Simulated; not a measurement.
# AlInSb2 (P-4m2): levels without and with spin-orbit coupling, by script

Aim: the levels without and with spin-orbit coupling, for AlInSb2 (P-4m2), run from a script.

Computed with the Python package of the program. The levels of theory stand in the script.

## Step 1: Starting point

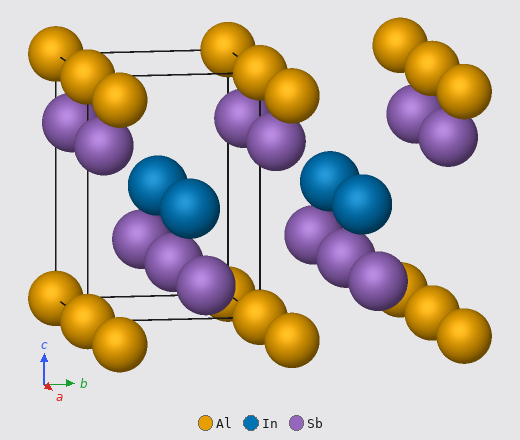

The starting structure, viewed slightly off an axis; aluminium amber, indium blue, antimony purple. 2×2×1 cells are drawn. Atoms on cell faces are repeated.

The script holds or builds the structure itself.

## Step 2: The code

alinsb2.py

```python
# -*- coding: utf-8 -*-
"""Levels of AlInSb2 without and with spin-orbit coupling."""

import dft as az


def main():
    structure = (
        az.Lattice.from_parameters(4.506166, 4.506166, 6.348823, alpha=90.0, beta=90.0, gamma=90.0)
        .atom("Al", (0.0, 0.0, 0.0))
        .atom("In", (0.5, 0.5, 0.5))
        .atom("Sb", (0.0, 0.5, 0.233365))
        .atom("Sb", (0.5, 0.0, 0.766635))
    )

    setup = structure.calculation().functional("PBEsol").basis(450).kpoints(4).occupations("fixed").band_table()
    for label, variant in (("scalar-relativistic", setup), ("spin-orbit", setup.spin(soc=True))):
        data = variant.run(threads=1).report
        zero = data["band_edges_ev"][0] if data.get("band_edges_ev") else data["fermi_energy_ev"]
        near = [round(e - zero, 3) for e in data["eigenvalues_ev"][0] if abs(e - zero) < 4]
        print(label)
        print("  band edges (eV):", [round(e, 3) for e in data.get("band_edges_ev") or []] or "none reported")
        print("  levels at k =", data["kpoints_frac"][0], "within 4 eV of the zero:", near)


if __name__ == "__main__":
    main()
```

## Step 3: What the engine is handed

The package turns the script's settings into the engine's input (first run):

```yaml
crystal:
  lattice:
    a: 4.506166
    b: 4.506166
    c: 6.348823
    alpha: 90.0
    beta: 90.0
    gamma: 90.0
  atoms:
    - { symbol: Al, position: [0.0, 0.0, 0.0] }
    - { symbol: In, position: [0.5, 0.5, 0.5] }
    - { symbol: Sb, position: [0.0, 0.5, 0.233365] }
    - { symbol: Sb, position: [0.5, 0.0, 0.766635] }
basis:
  ecutwfc: 450.0
kpoints:
  mp_grid:
    grid: [4, 4, 4]
hamiltonian:
  xc: pbesol
scf:
  occupations:
    method: fixed
output:
  eigenvalues: true
```

## Step 4: Launch

On the command line:

```bash
$ python alinsb2.py
```

Log:

```text
scalar-relativistic
  band edges (eV): [6.472, 6.858]
  levels at k = [0.0, 0.0, 0.0] within 4 eV of the zero: [-2.254, -2.254, -0.171, -0.0, 0.0, 0.387, 1.274, 1.336, 3.001]
spin-orbit
  band edges (eV): [6.697, 6.866]
  levels at k = [0.0, 0.0, 0.0] within 4 eV of the zero: [-2.613, -2.613, -2.374, -2.374, -0.772, -0.772, -0.114, -0.114, -0.0, 0.0, 0.169, 0.169, 1.049, 1.049, 1.112, 1.112, 2.601, 2.601, 2.857, 2.857]
```

Run time: 40 s. Hardware: 1 thread of Arm Neoverse V2, shared host; peak memory 0.81 GiB.

## Step 5: Inputs of later runs

The engine's inputs for the other runs:

Run 2, against run 1:

```diff
@@ -20,0 +21,3 @@
+magnetization:
+  noncollinear: true
+  spin_orbit: true
```

## Step 6: What each run gave

One row for each of the 2 runs:

```
run  spin-orbit  energy (eV/atom)  gap on the mesh (eV)  iterations in all  CPU time (s)
  1     not set        -4716.5979                  0.39                  7           5.5
  2         yes        -4718.2470                  0.17                  8            34
```

Totals under unlike functionals or potentials can't be compared directly.

## Step 7: Outcome

| quantity | value |
| --- | --- |
| runs compared | 2 |
| gap on the mesh | 0.17 (with spin-orbit coupling) to 0.39 eV (without spin-orbit coupling) |

The gap on the mesh runs from 0.17 eV (with spin-orbit coupling) to 0.39 eV (without spin-orbit coupling). In CPU time, run 2 (with spin-orbit coupling) cost about 6.2 times as much as run 1 (without spin-orbit coupling). Caveats:
- The computed bands are complete only to about 1.8 eV above the Fermi level.
- The structure comes from a database of computed cells and needn't be a stable or known phase.
- Gaps and levels are Kohn-Sham values on a finite set of k-points.
- With spin-orbit coupling each level holds one electron and, with inversion or at time-reversal points, comes in pairs; a window in energy can cut a split set.
